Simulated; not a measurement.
# In2S3: complex band structure

Aim: the decay constants that govern tunnelling through In2S3.

Main program and level: unnamed code; PBE DFT, plane waves, PAW files, in the first sound run; inputs show where later runs differ.

## Step 1: The structure

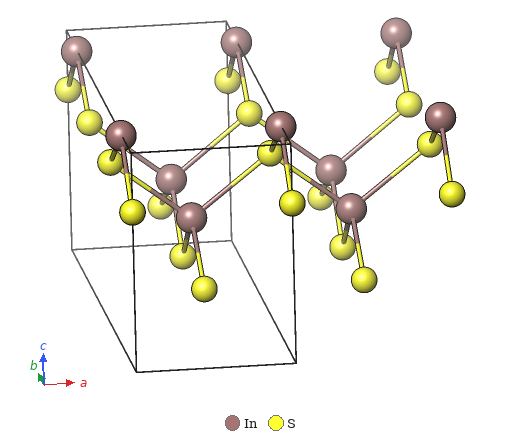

Start, viewed slightly off an axis; indium brown, sulfur yellow. 2×1×1 cells are drawn. This picture shows the conventional cell, with its axes. Some periodic images of atoms are drawn too.

## Step 2: Band edges

The energy window and the wavevectors of the next steps follow from the band edges, so these are searched first, off the mesh as well.

Input file input.yaml:

```yaml
crystal:
  lattice:
    - [-1.984383, 6.04316297, 2.79250246]
    - [1.984383, -6.04316297, 2.79250246]
    - [1.984383, 6.04316297, -2.79250246]
  atoms:
    - { symbol: In, position: [0.8347406, 0.99162093, 0.84311967] }
    - { symbol: In, position: [0.14850126, 0.99162093, 0.15688033] }
    - { symbol: S, position: [0.10597994, 0.768543485, 0.337436455] }
    - { symbol: S, position: [0.43110703, 0.768543485, 0.662563545] }
    - { symbol: S, position: [0.72967216, 0.72967216, 0.0] }
kpoints:
  mp_grid: { grid: [7, 7, 7] }
  band_path: { path: [VBM, CBM], npoints: 30 }
scf:
  occupations: { method: fixed }
hamiltonian:
  xc: pbe
output:
  eigenvalues: true
```

Started as:

```bash
> dft run input.yaml --threads 2 --pin off --max-ram 4096MiB --backend cpu --events-out ev --progress --plain --runs-dir out
```

Numbers of over 12 decimals in the logs are rounded to 6 here.

Output:

```text
basis.fft_grid_basis auto: the FFT boxes are laid along the combinations [[1, 1, 0], [0, 1, 1], [0, 0, 1]] of the cell's own vectors, 5.585, 3.969 and 6.947 Å long. The dense box has 40×27×48 points. Along the cell's own vectors, as sized, it would have 48×48×48, 2.13 times as many. Of the 4 symmetry operations that the crystal satisfies within crystal.symmetry.tolerance (time reversal apart; of a slab, those that ke [...]
Engine: dft, aarch64-unknown-linux-gnu
Pseudopotentials: kind: paw
Pseudopotential: In, paw, valence charge 13, recommended cutoff 420 eV (normal), In.paw
Pseudopotential: S, paw, valence charge 6, recommended cutoff 420 eV (normal), S.paw
Functional definition: PBE
  parameter kappa = 0.804
  parameter beta = 0.066725
  exchange = pbe_x(kappa = kappa, mu = beta*pi^2/3)
  correlation = pbe_c(beta = beta)
Crystal: 5 atoms, lattice volume = 133.950 Å³
Basis set: ecut = 420 eV, 2627 PW (Γ), FFT grids on a1+a2, a2+a3, a3
Bands: 27, of which v1, the nominal top of the filled ones, is band 22 counted from 1 (21 counted from 0)
Symmetry: 4 space group operations
Space group: Imm2 (ITA 44), of the structure as read, at distance tolerance 5.1e-5 Å
k-points: 64 of 343 (time reversal used)
Non-local potential: In, projectors of the file, l = 0: 2, l = 1: 2, l = 2: 2, l = 3: 2
Non-local potential: S, projectors of the file, l = 0: 2, l = 1: 2, l = 2: 2
PAW form: soft (Blöchl's): semilocal exchange-correlation on the pseudo side does not see the compensation charge
PAW one-centre angular grid: In, 590 points (default); XC on 64 Gauss nodes
PAW one-centre angular grid: S, 110 points (default); XC on 64 Gauss nodes
Initial density: superposition of atomic densities (neutral atoms: chi_scale 0, normalization atom), corrected by the library's trained network
Initial wavefunctions: pseudopotential atomic-orbital guess
Functional: x = pbe(κ = 0.804, μ = 0.219515), c = pbe(β = 0.066725)
SCF iter   1: F=—  HF=-13904.514761 eV  |F-HF|=—  |Δ(HF+E_count)|=         —  Δρ=8.07e-4  dr2=1.50e-3  ethr=1.77e-3  ⟨swp⟩=5.0  Hψ=6571  notcnv=0  defer=178
preconditioner: auto → Resta (q_TF=auto, 2.266 Å⁻¹)  ε∞=3.6  [insulator: Δε(μ)=0.870 eV  Ē_g=13.091 eV  n_scr=34 (ndim 8)  ℏωp=21.3 eV  f_vac=0.026  ε∞_Penn≈3.6]
SCF iter   2: F=—  HF=-13904.515610 eV  |F-HF|=—  |Δ(HF+E_count)|=   8.49e-4  Δρ=3.72e-4  dr2=1.74e-4  ethr=3.40e-6  ⟨swp⟩=2.0  Hψ=3776  notcnv=0  defer=192
SCF iter   3: F=—  HF=-13904.515778 eV  |F-HF|=—  |Δ(HF+E_count)|=   1.68e-4  Δρ=1.43e-4  dr2=2.41e-5  ethr=3.95e-7  ⟨swp⟩=2.1  Hψ=2295  notcnv=0  defer=192
SCF iter   4: F=—  HF=-13904.515828 eV  |F-HF|=—  |Δ(HF+E_count)|=   5.00e-5  Δρ=4.15e-5  dr2=2.98e-6  ethr=5.49e-8  ⟨swp⟩=2.0  Hψ=2258  notcnv=0  defer=172
SCF iter   5: F=—  HF=-13904.515833 eV  |F-HF|=—  |Δ(HF+E_count)|=   5.34e-6  Δρ=8.72e-6  dr2=1.43e-7  ethr=6.78e-9  ⟨swp⟩=2.0  Hψ=2377  notcnv=0  defer=182
SCF iter   6: F=-13904.515834 eV  HF=-13904.515834 eV  |F-HF|=1.93e-8  |Δ(HF+E_count)|=   2.49e-7  Δρ=2.93e-6  dr2=1.40e-8  ethr=2.27e-10  ⟨swp⟩=8.8  Hψ=6698  notcnv=0
SCF 1 converged in 6 iterations: F = -13904.515834 eV  dr2 = 1.40e-8
  greatest PAW one-centre occupation: 0.983 electrons in one spin orbital (limit 2), on the In atom at site 1 (counted from 0), in its partial waves of l = 2
NSCF: frozen V_eff on 46 k-points
NSCF: frozen V_eff on 46 k-points
[...]
SCF converged after 6 iterations
Free energy (F): -13904.515834 eV
Harris-Foulkes:  -13904.515834 eV  (|F-HF|=1.93e-8)
Internal energy: -13904.515834 eV  (E = F + TS)
E sigma→0 (E₀):  -13904.515834 eV
Fermi energy:    5.250680 eV
--- Per-component energies (eV) ---
  E_band       = -178.959379
  E_kinetic    = 805.228014
  E_local      = -3386.570569  (includes V_loc(G=0)·N_el)
  E_nonlocal   = 822.770850
  E_hartree    = 1332.662217
  E_xc         = -719.529906
  E_vxc        = -457.849866  (∫ρ·V_xc dr)
  E_paw        = -10114.946942  (= ΣΔE_a)
  E_vpaw       = -627.865356  (= ΣTr[D̂ρ^β])
  E_aug_tail   = 0.000058  (compensation charges beyond the density's cutoff)
  E_ewald      = -2644.129555
  E_smearing   = -0.000000  (= −TS)
  E_closure    = -0.000000  (closes the sum)
  Σ components = -13904.515834   (vs F -13904.515834, Δ=0.00e0)
--- Band table (eV; the first three rows and the last of 64) ---
  k-point 0: bands = [... 18 lower, 3.4232, 4.3786, 4.4678, 5.1863, 6.1088, 8.1904, 9.5621, 9.8011, ... 1 higher]
  k-point 1: bands = [... 18 lower, 2.9972, 4.2447, 4.2612, 4.7472, 6.8445, 8.7665, 9.5665, 9.8446, ... 1 higher]
  k-point 2: bands = [... 18 lower, 2.8525, 3.7292, 3.8705, 4.2687, 7.7166, 8.7673, 8.9167, 9.4612, ... 1 higher]
  k-point 63: bands = [... 18 lower, 3.1441, 3.4882, 3.5343, 4.9591, 7.6849, 7.8729, 8.4295, 9.4898, ... 1 higher]
```

Wall time 54 s (2 threads of Arm Neoverse N1, shared host); peak memory 0.43 GiB.

This step gave:

```yaml
free_energy: -13904.5158 eV
fermi_energy: 5.251 eV
gap_on_the_k_mesh: 0.8582 eV
gap_on_path: 0.8546 eV, by band count; negative where bands overlap
direct_gap_on_path: 0.9226 eV
edge_places_on_path: 0, 2.011 1/A along the path
```

Electronic bands along the path, in eV, zero at the Fermi level (highest filled level under fixed occupations); v1 is the highest filled band, c1 the lowest empty one:

| point | v4 | v3 | v2 | v1 | c1 | c2 | c3 | c4 |
| --- | --- | --- | --- | --- | --- | --- | --- | --- |
| VBM | -1.77 | -1.76 | -1.62 | 0.00 | 2.09 | 2.47 | 2.52 | 4.65 |
| CBM | -1.83 | -0.87 | -0.78 | -0.06 | 0.86 | 2.94 | 4.31 | 4.55 |

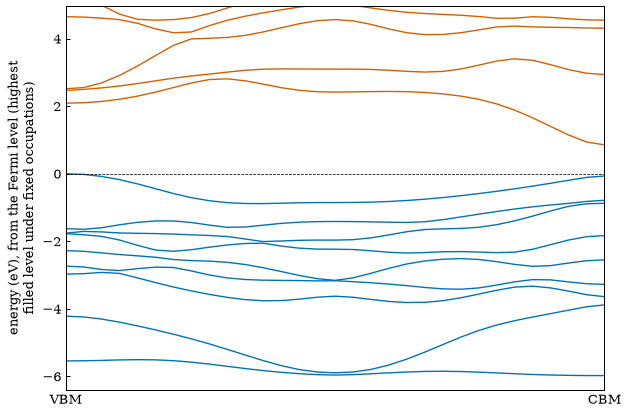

Electronic bands along the path; lines of filled and empty bands in two colours.

The searched edges give 0.855 eV, against 0.858 eV on the mesh.

## Step 3: Decaying states in the gap

This step: PBE DFT, plane waves, PAW files; complex bands by layer matching along the plane's normal.

The same crystal is laid in a cell whose first two vectors span the (010) plane (indices of the standard conventional cell, whose axes can be ordered otherwise than in the bulk input). At fixed energy and wavevector in the plane the solver finds all kz, real and complex. A few wavevectors are listed, (0, 0) and (0.5, 0) in units of the plane's reciprocal vectors; the slowest state needn't be among them.

Input file input.yaml:

```yaml
crystal:
  lattice:
    - [5.58500492, 0.0, 0.0]
    - [0.0, 3.968766, 0.0]
    - [2.79250246, 1.984383, 6.04316297]
  atoms:
    - { symbol: In, position: [0.1652594, 0.15688033, 0.68623934] }
    - { symbol: In, position: [0.85149874, 0.84311967, 0.31376066] }
    - { symbol: S, position: [0.89402006, 0.662563545, 0.67487291] }
    - { symbol: S, position: [0.56889297, 0.337436455, 0.32512709] }
    - { symbol: S, position: [0.27032784, 0.0, 0.0] }
kpoints:
  mp_grid: { grid: [6, 6, 6] }
scf:
  occupations: { method: fixed }
hamiltonian:
  xc: pbe
output:
  eigenvalues: true
  transmission:
    leads: [[0, 0]]
    kpoints: [[0.0, 0.0], [0.5, 0.0]]
    e_range: [-1.0, 1.85]
    de: 0.06
```

Output:

```text
[...]
Crystal: 5 atoms, lattice volume = 133.950 Å³
Basis set: ecut = 420 eV, 2627 PW (Γ)
Bands: 27, of which v1, the nominal top of the filled ones, is band 22 counted from 1 (21 counted from 0)
Symmetry: 4 space group operations
[...]
k-points: 46 of 216 (time reversal used)
[...]
SCF iter   1: F=—  HF=-13904.514049 eV  |F-HF|=—  |Δ(HF+E_count)|=         —  Δρ=8.03e-4  dr2=1.47e-3  ethr=1.77e-3  ⟨swp⟩=5.0  Hψ=4727  notcnv=0  defer=127
[...]
SCF iter   6: F=-13904.515018 eV  HF=-13904.515018 eV  |F-HF|=1.93e-8  |Δ(HF+E_count)|=   2.46e-7  Δρ=3.41e-6  dr2=2.01e-8  ethr=2.27e-10  ⟨swp⟩=9.1  Hψ=4781  notcnv=0
SCF 1 converged in 6 iterations: F = -13904.515018 eV  dr2 = 2.01e-8
[...]
transmission: 8 of 16 steps passed
transmission: 16 of 16 steps passed
SCF converged after 6 iterations
Free energy (F): -13904.515018 eV
[...]
Internal energy: -13904.515018 eV  (E = F + TS)
E sigma→0 (E₀):  -13904.515018 eV
Fermi energy:    5.254479 eV
[...]
--- Band table (eV; the first three rows and the last of 46) ---
  k-point 0: bands = [... 18 lower, 3.4235, 4.3788, 4.4680, 5.1865, 6.1089, 8.1905, 9.5622, 9.8013, ... 1 higher]
  k-point 1: bands = [... 18 lower, 3.4838, 3.9625, 4.3370, 5.2029, 6.4729, 8.0956, 9.0433, 10.1842, ... 1 higher]
  k-point 2: bands = [... 18 lower, 3.3393, 3.5843, 3.9736, 5.2369, 7.0267, 7.8882, 8.2055, 10.0281, ... 1 higher]
  k-point 45: bands = [... 18 lower, 2.8415, 3.4588, 3.8249, 4.4073, 7.5802, 8.4083, 9.8315, 10.1940, ... 1 higher]
--- Transmission ---
  basis      : 195 plane waves across, 8 finite elements along
  points     : 2, as listed
  energies   : 48 from -1.000000 to 1.820000 eV about the Fermi level, 0.060000 eV apart; the leads are filled to 0.427232 eV, and channels, transmission and decay are at 0.440000 eV
  crystal 0  : S3In2, at the sites [0, 0], period 6.0432 Å: whole cells are its period
    offset         : up to 0.0000 Å between an atom of the period and one for which it stands
    channels       : 0.000000e0 a spin
    conductance    : none, the energies end too early or step too widely for 300 K: set another output.transmission.e_range or a lower de, or, where they end at an eighth of basis.ecutwfc, a higher one
    slowest decay  : 0.1353 /Å at (0.0000, 0.0000)
```

Wall time 48 s (2 threads); peak memory 0.61 GiB; 91 s of CPU time.

This step gave:

```
free energy                                               : -13904.5150 eV
Fermi energy                                              : 5.254 eV
gap on the k-mesh                                         : 0.8545 eV
level to which the leads are filled                       : 0.4272 eV from the Fermi level
decay constant at the filling level, zone centre          : 0.1353 Å⁻¹
decay constant at the filling level, slowest listed point : 0.1353 Å⁻¹
```

K parallel (0, 0); values up to 1.5 1/Å, a degenerate pair printed once or twice; energies at which all values exceed this have no row. Im kz of the slowest decaying states against energy, zero at the highest filled level on the SCF mesh:

| energy (eV) | decay 1 (Å⁻¹) | decay 2 (Å⁻¹) | decay 3 (Å⁻¹) | decay 4 (Å⁻¹) |
| --- | --- | --- | --- | --- |
| -1.0000 | 0.291 | 0.554 | 0.873 | 1.08 |
| -0.7600 | 0.0772 | 0.298 | 0.647 | 0.769 |
| -0.5200 | 0.125 | 0.242 | 0.302 | 0.641 |
| -0.2200 | 0.150 | 0.303 | 0.351 | 0.420 |
| 0.0200 | 0.155 | 0.167 | 0.301 | 0.420 |
| 0.2600 | 0.149 | 0.297 | 0.442 | 0.484 |
| 0.5000 | 0.128 | 0.290 | 0.524 | 0.551 |
| 0.7400 | 0.0806 | 0.281 | 0.572 | 0.642 |
| 0.9800 | 0.270 | 0.605 | 0.728 | 0.878 |
| 1.2200 | 0.255 | 0.630 | 0.713 | 0.865 |
| 1.5200 | 0.233 | 0.655 | 0.688 | 0.832 |
| 1.7600 | 0.210 | 0.660 | 0.672 | 0.802 |

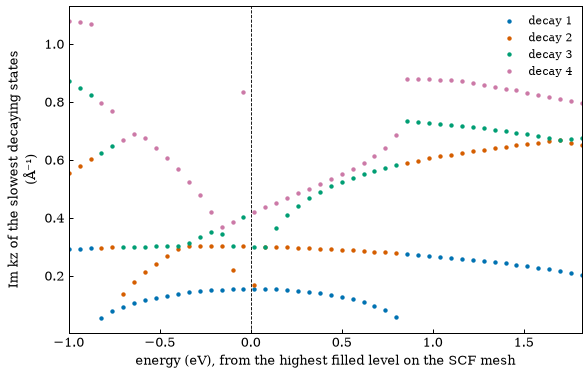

Im kz of the slowest decaying states, plotted against energy.

K parallel (0, 0). Re kz of states that move upwards against energy, zero at the highest filled level on the SCF mesh:

| energy (eV) | channel 1 (Å⁻¹) | channel 2 (Å⁻¹) |
| --- | --- | --- |
| -1.00 | -0.222 | -0.0864 |
| -0.82 | -0.0872 | - |
| -0.64 | - | - |
| -0.52 | - | - |
| -0.34 | - | - |
| -0.16 | - | - |
| 0.02 | - | - |
| 0.14 | - | - |
| 0.32 | - | - |
| 0.50 | - | - |
| 0.68 | - | - |
| 0.80 | - | - |
| 0.98 | 0.0929 | - |
| 1.16 | 0.155 | - |
| 1.34 | 0.210 | - |
| 1.46 | 0.246 | - |
| 1.64 | 0.302 | - |
| 1.82 | 0.364 | - |

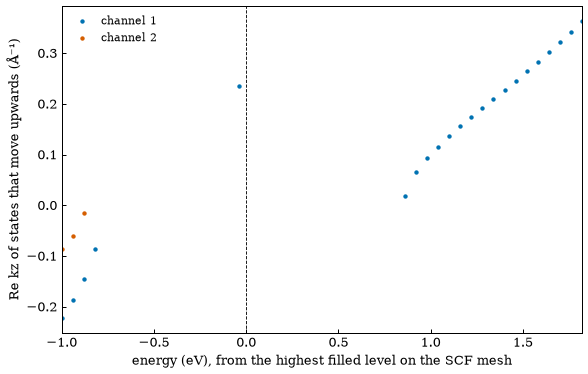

Re kz of states that move upwards against energy.

K parallel (0.5, 0); values up to 1.5 1/Å, a degenerate pair printed once or twice; energies at which all values exceed this have no row. Table of Im kz of the slowest decaying states by energy, zero at the highest filled level on the SCF mesh:

| energy (eV) | decay 1 (Å⁻¹) | decay 2 (Å⁻¹) | decay 3 (Å⁻¹) | decay 4 (Å⁻¹) |
| --- | --- | --- | --- | --- |
| -1.0000 | 0.330 | 0.353 | 0.634 | 1.34 |
| -0.7600 | 0.340 | 0.403 | 0.619 | 1.32 |
| -0.5200 | 0.347 | 0.431 | 0.581 | 1.30 |
| -0.2200 | 0.323 | 0.353 | 0.449 | 1.27 |
| 0.0200 | 0.354 | 0.454 | 0.561 | 1.24 |
| 0.2600 | 0.353 | 0.451 | 0.619 | 1.21 |
| 0.5000 | 0.351 | 0.442 | 0.650 | 1.19 |
| 0.7400 | 0.347 | 0.426 | 0.668 | 1.16 |
| 0.9800 | 0.341 | 0.403 | 0.680 | 1.13 |
| 1.2200 | 0.335 | 0.368 | 0.686 | 1.10 |
| 1.5200 | 0.299 | 0.327 | 0.689 | 1.06 |
| 1.7600 | 0.187 | 0.324 | 0.687 | 1.03 |

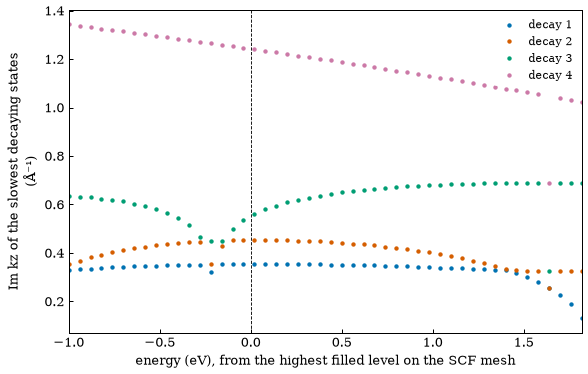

Im kz of the slowest decaying states, plotted against energy.

At the listed wavevectors the last open channel is at -0.04 eV and the next at +0.86 eV on the grid. At +0.44 eV, the grid energy nearest the filling level (the middle of the gap on the SCF mesh), the slowest state at the listed wavevectors decays with κ = 0.135 Å⁻¹, its amplitude falling by e over 7.4 Å. Through 1 nm of this crystal that state's transmission falls by exp(−2 × 0.135 Å⁻¹ × 10 Å) = 0.067.

## Step 4: Decay over the two-dimensional zone

The listed points could miss the slowest state, so one energy near mid-gap is solved on a mesh of 12×16.

Edit input.yaml of step 3 so:

```diff
@@ -19,6 +19,2 @@
   eigenvalues: true
-  transmission:
-    leads: [[0, 0]]
-    kpoints: [[0.0, 0.0], [0.5, 0.0]]
-    e_range: [-1.0, 1.85]
-    de: 0.06
+  transmission: { leads: [[0, 0]], kmesh: [12, 16], e_range: [0.43, 0.44], de: 0.05 }
```

Output:

```text
[...]
Crystal: 5 atoms, lattice volume = 133.950 Å³
Basis set: ecut = 420 eV, 2627 PW (Γ)
Bands: 27, of which v1, the nominal top of the filled ones, is band 22 counted from 1 (21 counted from 0)
Symmetry: 4 space group operations
[...]
k-points: 46 of 216 (time reversal used)
[...]
SCF iter   1: F=—  HF=-13904.514049 eV  |F-HF|=—  |Δ(HF+E_count)|=         —  Δρ=8.03e-4  dr2=1.47e-3  ethr=1.77e-3  ⟨swp⟩=5.0  Hψ=4727  notcnv=0  defer=127
[...]
SCF iter   6: F=-13904.515018 eV  HF=-13904.515018 eV  |F-HF|=1.93e-8  |Δ(HF+E_count)|=   2.46e-7  Δρ=3.41e-6  dr2=2.01e-8  ethr=2.27e-10  ⟨swp⟩=9.1  Hψ=4781  notcnv=0
SCF 1 converged in 6 iterations: F = -13904.515018 eV  dr2 = 2.01e-8
[...]
transmission: 64 of 504 steps passed
transmission: 128 of 504 steps passed
[...]
transmission: 504 of 504 steps passed
SCF converged after 6 iterations
Free energy (F): -13904.515018 eV
[...]
Internal energy: -13904.515018 eV  (E = F + TS)
E sigma→0 (E₀):  -13904.515018 eV
Fermi energy:    5.254479 eV
[...]
--- Band table (eV; the first three rows and the last of 46) ---
  k-point 0: bands = [... 18 lower, 3.4235, 4.3788, 4.4680, 5.1865, 6.1089, 8.1905, 9.5622, 9.8013, ... 1 higher]
  k-point 1: bands = [... 18 lower, 3.4838, 3.9625, 4.3370, 5.2029, 6.4729, 8.0956, 9.0433, 10.1842, ... 1 higher]
  k-point 2: bands = [... 18 lower, 3.3393, 3.5843, 3.9736, 5.2369, 7.0267, 7.8882, 8.2055, 10.0281, ... 1 higher]
  k-point 45: bands = [... 18 lower, 2.8415, 3.4588, 3.8249, 4.4073, 7.5802, 8.4083, 9.8315, 10.1940, ... 1 higher]
--- Transmission ---
  basis      : 195 plane waves across, 8 finite elements along
  points     : 63, standing for a mesh of 12 x 16
  energies   : 1 from 0.430000 to 0.430000 eV about the Fermi level; the leads are filled to 0.427232 eV, and channels, transmission and decay are at 0.430000 eV
  crystal 0  : S3In2, at the sites [0, 0], period 6.0432 Å: whole cells are its period
[...]
channels       : 0.000000e0 a spin
    conductance    : none, crystal 0 has no channel at the energies, or these end too early or step too widely for 300 K: set another output.transmission.e_range or a lower de, or, where they end at an eighth of basis.ecutwfc, a higher one
    slowest decay  : 0.1363 /Å at (0.0000, 0.0000)
```

Elapsed: 2.3 min, on 2 threads; peak memory 0.67 GiB; 4.6 min of CPU time.

This step gave:

| Property | Result |
| --- | --- |
| least decay constant on the mesh | 0.1363 Å⁻¹ |

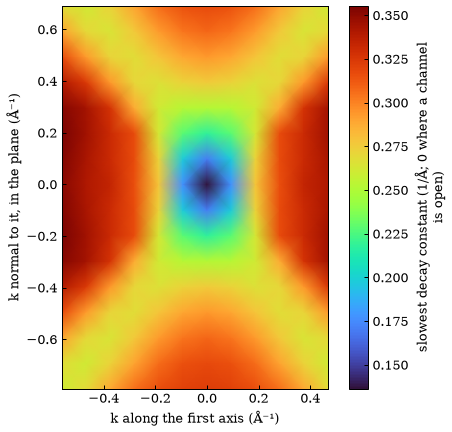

Slowest decay constant (1/Å; 0 where a channel is open) over k1 and k2. At 0.4300 eV from the Fermi level.

The least value on the mesh is 0.136 Å⁻¹ at +0.43 eV. At that energy the listed points give about 0.136 Å⁻¹ by interpolation, so the mesh holds no clearly slower state.

(Continued in part 2 of 3.)

[Logs are printed without paths, hosts, clocks, repeated set-up lines and the standing remarks that a program may print on its own settings, such as how far it seeks lower states.]

[Hosts, paths, dates, database ids (printed as entryN), source tags and the programs' standing remarks are cut or masked in the printed files.]
